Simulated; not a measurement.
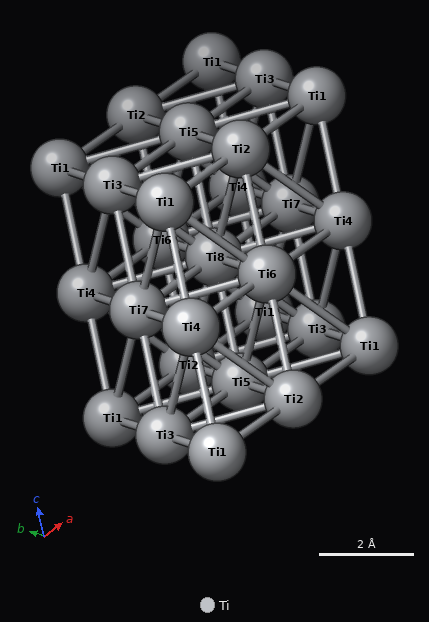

**Figure 1.** The input geometry (ball-and-stick view of the cell of the calculation, seen slightly off an axis; atoms are numbered from 1 in the order of the input).

# Single-point calculation, with input and output: Ti

System: Ti (Fm-3m, 8 atoms in the cell).
Method: DFT, r2SCAN, plane waves, PAW, no spin polarisation.

The structure derives from an entry of the Crystallography Open Database. Figures and captions count atoms from 1; the log counts them from 0 in places.

Input file:
```yaml
crystal:
  lattice:
    - [-4.1103032291, 4.1103032291, 0.0]
    - [-4.1103032291, 0.0, 4.1103032291]
    - [0.0, 4.1103032291, 4.1103032291]
  atoms:
    - { symbol: Ti, position: [0.0, 0.0, 0.0] }
    - { symbol: Ti, position: [0.5, 0.0, 0.0] }
    - { symbol: Ti, position: [0.0, 0.5, 0.0] }
    - { symbol: Ti, position: [0.0, 0.0, 0.5] }
    - { symbol: Ti, position: [0.5, 0.5, 0.0] }
    - { symbol: Ti, position: [0.5, 0.0, 0.5] }
    - { symbol: Ti, position: [0.0, 0.5, 0.5] }
    - { symbol: Ti, position: [0.5, 0.5, 0.5] }
basis:
  ecutwfc: 500
kpoints:
  mp_grid: { grid: [14, 14, 14] }
hamiltonian:
  xc: r2scan
scf:
  occupations: { method: gaussian, width: 0.15 }
  n_extra_bands: 8
output:
  forces: true
  eigenvalues: true
  stress: true
```

Launched with:
```bash
dft run input.yaml --threads 1 --pin off --max-ram 2560MiB --backend cpu --events-out ev --progress --plain --runs-dir out
```

The program's output:
```
scf.n_extra_bands = 8 over 48 filled bands (N_el = 96.0): the run solves 56 bands
Engine: dft, x86_64-unknown-linux-gnu
Pseudopotentials: kind: paw
Pseudopotential: Ti, paw, valence charge 12, recommended cutoff 500 eV (meta_gga), Ti.paw
Functional definition: r2SCAN
  parameter k0 = 0.174
  parameter k1 = 0.065
  parameter a1 = 4.9479
  exchange = r2scan_x(k0 = k0, k1 = k1, a1 = a1)
  correlation = r2scan_c
Crystal: 8 atoms, lattice volume = 138.884 Å³
Basis set: ecut = 500 eV, 3527 PW (Γ), exchange–correlation on 180×180×180 points (64 copies of the dense FFT grid, shifted against one another)
Bands: 56, of which v1, the nominal top of the filled ones, is band 48 counted from 1 (47 counted from 0)
Symmetry: 384 space group operations
Space group: Fm-3m (ITA 225), of the structure as read, at distance tolerance 5.2e-5 Å
k-points: 104 of 2744
Non-local potential: Ti, projectors of the file, l = 0: 3, l = 1: 2, l = 2: 3, l = 3: 1
PAW form: soft (Blöchl's): semilocal exchange-correlation on the pseudo side does not see the compensation charge
PAW frozen core: Ti, regenerated for the run's functional (the file was generated under x = pbe(κ = 0.804, μ = 0.2195149727645171), c = pbe(β = 0.06672455060314922))
PAW one-centre angular grid: Ti, 590 points (default); XC on 160 Gauss nodes
Initial density: superposition of atomic densities (neutral atoms: chi_scale 0, normalization atom), corrected by the library's trained network
Initial wavefunctions: pseudopotential atomic-orbital guess
Functional: x = r2scan, c = r2scan; τ floored in thin density (d = 2e-4 eV/Å³)
SCF iter   1: F=—  HF=-20034.321334 eV  |F-HF|=—  |Δ(HF+E_count)|=         —  Δρ=1.55e-2  dr2=3.09e-1  dr2_τ=6.40e-2  ethr=1.77e-3  ⟨swp⟩=5.4  Hψ=22219  notcnv=0
preconditioner: auto → Kerker (q_TF=auto, 2.565 Å⁻¹)  [metal: Δε(μ)=0.004 eV  Ē_g=2.404 eV  σ=0.150 eV  W_gap=0.01  n_scr=50 (ndim 8)  ℏωp=17.8 eV  f_vac=0.000  D(μ)=12.14/eV (n_scr^D=168)]
SCF iter   2: F=—  HF=-20034.458093 eV  |F-HF|=—  |Δ(HF+E_count)|=   1.37e-1  Δρ=4.93e-3  dr2=3.40e-2  dr2_τ=3.02e-3  ethr=3.22e-4  ⟨swp⟩=2.0  Hψ=11547  notcnv=0  defer=38
SCF iter   3: F=—  HF=-20034.456821 eV  |F-HF|=—  |Δ(HF+E_count)|=   1.27e-3  Δρ=1.75e-3  dr2=2.89e-3  dr2_τ=4.49e-4  ethr=3.54e-5  ⟨swp⟩=2.6  Hψ=9403  notcnv=0  defer=38
SCF iter   4: F=—  HF=-20034.459588 eV  |F-HF|=—  |Δ(HF+E_count)|=   2.77e-3  Δρ=3.87e-4  dr2=1.45e-4  dr2_τ=4.90e-6  ethr=3.01e-6  ⟨swp⟩=2.3  Hψ=10618  notcnv=0  defer=38
SCF iter   5: F=—  HF=-20034.459679 eV  |F-HF|=—  |Δ(HF+E_count)|=   9.15e-5  Δρ=4.57e-5  dr2=2.11e-6  dr2_τ=1.20e-7  ethr=1.51e-7  ⟨swp⟩=3.0  Hψ=11422  notcnv=0  defer=38
SCF iter   6: F=—  HF=-20034.459688 eV  |F-HF|=—  |Δ(HF+E_count)|=   8.75e-6  Δρ=1.26e-5  dr2=1.92e-7  dr2_τ=4.47e-9  ethr=2.20e-9  ⟨swp⟩=2.4  Hψ=8943  notcnv=0  defer=37
SCF iter   7: F=-20034.459688 eV  HF=-20034.459688 eV  |F-HF|=1.08e-8  |Δ(HF+E_count)|=   2.61e-8  Δρ=4.06e-6  dr2=2.44e-8  dr2_τ=4.08e-10  ethr=1.04e-10  ⟨swp⟩=6.7  Hψ=20596  notcnv=0
SCF 1 converged in 7 iterations: F = -20034.459688 eV  dr2 = 2.44e-8
  greatest PAW one-centre occupation: 1.000 electrons in one spin orbital (limit 2), on the Ti atom at site 7 (counted from 0), in its partial waves of l = 1
```

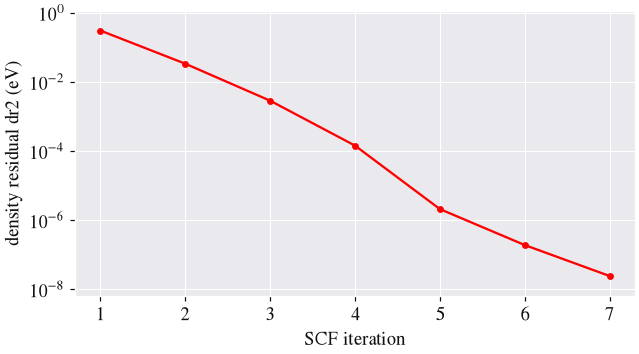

**Figure 2.** Convergence of the self-consistent field: density residual dr2 against the SCF iteration. The residual falls at every step.

```
SCF converged after 7 iterations
Free energy (F): -20034.459688 eV
Harris-Foulkes:  -20034.459688 eV  (|F-HF|=1.08e-8)
Internal energy: -20034.319136 eV  (E = F + TS)
E sigma→0 (E₀):  -20034.389412 eV
Entropy (-TS):   -0.140552 eV (-17.569 meV/atom)
Fermi energy:    13.253093 eV
--- Per-component energies (eV) ---
  E_band       = -1363.439643
  E_kinetic    = 2179.671850
  E_local      = -6472.529991  (includes V_loc(G=0)·N_el)
  E_nonlocal   = 58.523454
  E_hartree    = 2649.862879
  E_xc         = -742.304197
  E_vxc        = -1061.354849  (∫ρ·V_xc dr)
  E_paw        = -8453.706375  (= ΣΔE_a)
  E_vpaw       = -1440.673396  (= ΣTr[D̂ρ^β])
  E_aug_tail   = 0.000712  (compensation charges beyond the density's cutoff)
  E_vtau       = 73.210839  (kinetic-family band-sum trace: ∫τ·v_τ [+ j·A + Jᵃ·Aᵃ] dr)
  E_ewald      = -9251.809810
  E_core_change = -2.027657  (= ΣΔE_core)
  E_smearing   = -0.140552  (= −TS)
  E_closure    = -0.000000  (closes the sum)
  Σ components = -20034.459688   (vs F -20034.459688, Δ=0.00e0)
--- Forces (eV/Å), atoms counted from 1 ---
  atom   1  Ti    -0.00000000    -0.00000000     0.00000000
  atom   2  Ti    -0.00000000    -0.00000000     0.00000000
  atom   3  Ti    -0.00000000     0.00000000    -0.00000000
  atom   4  Ti    -0.00000000    -0.00000000     0.00000000
  atom   5  Ti    -0.00000000    -0.00000000     0.00000000
  atom   6  Ti    -0.00000000     0.00000000     0.00000000
  atom   7  Ti    -0.00000000     0.00000000    -0.00000000
  atom   8  Ti    -0.00000000    -0.00000000     0.00000000
  max |Σ_I F_I| component: 3.06e-28 eV/Å
--- Stress (GPa, compression-positive) ---
        0.036759       0.000000      -0.000000
       -0.000000       0.036759       0.000000
        0.000000       0.000000       0.036759
  P = ⅓ Tr σ = 0.0368 GPa (0.368 kbar)
--- Band table (eV; the first three rows and the last of 104) ---
  k-point 0: bands = ["-45.8141", "-45.6857", "-45.6857", "-45.6857", "-45.6857", "-45.6442", "-45.6442", "-45.6442", "-21.3030", "-21.3030", "-21.3030", "-21.3030", "-21.2557", "-21.2557", "-21.2557", "-20.8485", "-20.8485", "-20.8485", "-20.8485", "-20.8485", "-20.8485", "-20.6944", "-20.6944", "-20.6944", "-20.6944", "-20.6944", "-20.6944", "-20.6944", "-20.6944", "-20.6062", "-20.6062", "-20.6062", "6.7550", "10.5448", "10.5448", "10.5448", "10.5448", "10.6025", "10.6025", "10.6025", "11.4805", "11.4805", "11.4805", "13.7096", "13.7096", "13.7096", "13.7096", "14.1794", "14.1794", "14.1794", "14.1794", "14.1794", "14.1794", "14.1794", "14.1794", "14.2498"]
  k-point 1: bands = ["-45.8125", "-45.6874", "-45.6852", "-45.6852", "-45.6852", "-45.6448", "-45.6448", "-45.6448", "-21.2992", "-21.2992", "-21.2992", "-21.2946", "-21.2514", "-21.2514", "-21.2514", "-20.8517", "-20.8517", "-20.8517", "-20.8466", "-20.8466", "-20.8466", "-20.6999", "-20.6999", "-20.6999", "-20.6964", "-20.6964", "-20.6964", "-20.6933", "-20.6933", "-20.6152", "-20.6073", "-20.6073", "6.7985", "10.5118", "10.5747", "10.5747", "10.5747", "10.6243", "10.6243", "10.6243", "11.5013", "11.5013", "11.5013", "13.6279", "13.6279", "13.6279", "13.6517", "14.1762", "14.1762", "14.1762", "14.1912", "14.1912", "14.2074", "14.2074", "14.2074", "14.2213"]
  k-point 2: bands = ["-45.8078", "-45.6922", "-45.6837", "-45.6837", "-45.6837", "-45.6463", "-45.6463", "-45.6463", "-21.2878", "-21.2878", "-21.2878", "-21.2697", "-21.2391", "-21.2391", "-21.2391", "-20.8609", "-20.8609", "-20.8609", "-20.8409", "-20.8409", "-20.8409", "-20.7160", "-20.7160", "-20.7160", "-20.7021", "-20.7021", "-20.7021", "-20.6901", "-20.6901", "-20.6420", "-20.6106", "-20.6106", "6.9278", "10.4056", "10.6620", "10.6620", "10.6620", "10.6886", "10.6886", "10.6886", "11.5624", "11.5624", "11.5624", "13.4258", "13.4258", "13.4258", "13.5074", "14.1387", "14.1388", "14.1388", "14.1388", "14.2256", "14.2256", "14.2910", "14.2910", "14.2910"]
  k-point 103: bands = ["-45.7199", "-45.7199", "-45.7130", "-45.7130", "-45.6597", "-45.6597", "-45.6530", "-45.6530", "-21.1076", "-21.1076", "-21.0939", "-21.0939", "-21.0357", "-21.0357", "-21.0195", "-21.0195", "-21.0050", "-21.0050", "-20.9939", "-20.9939", "-20.7959", "-20.7959", "-20.7903", "-20.7903", "-20.7647", "-20.7647", "-20.7642", "-20.7642", "-20.6978", "-20.6978", "-20.6875", "-20.6875", "9.5640", "9.5640", "9.8497", "9.8497", "11.8425", "11.8425", "11.8910", "11.8910", "12.5688", "12.5688", "12.5914", "12.5914", "12.7625", "12.7625", "12.8053", "12.8053", "12.8714", "12.8714", "12.8914", "12.8914", "13.9558", "13.9558", "14.1470", "14.1470"]
```

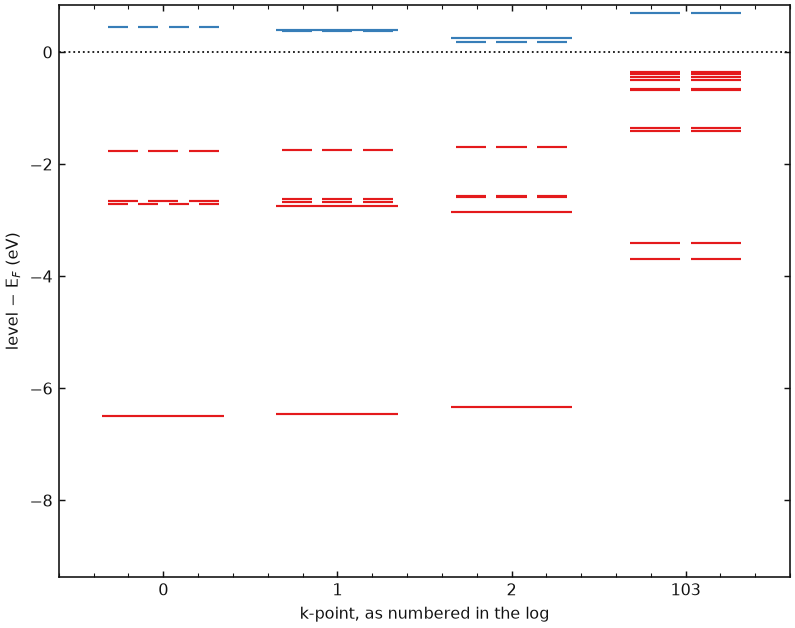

**Figure 3.** Kohn–Sham levels near the Fermi level (dotted) at the few k-points that the log prints; levels within 0.02 eV of each other stand side by side. The system is metallic on the full mesh.

Summary:

```tsv
quantity	value
outcome	converged
space group (tolerance 0.01 Å)	Fm-3m (225)
electrons treated	96
free energy	−20034.4597 eV
Fermi energy	13.253 eV
gap on the k-point mesh	none (metallic)
pressure	0.04 GPa
largest force (length of the vector)	under 0.001 eV/Å
hardware	1 thread of Intel Xeon @ 2.50GHz (Skylake/Cascade Lake), 32 GiB of memory available, shared host
wall time	86 s
peak memory	1.3 GiB
```

Notes:

Settings chosen away from the usual ones: scf.n_extra_bands set to 8.
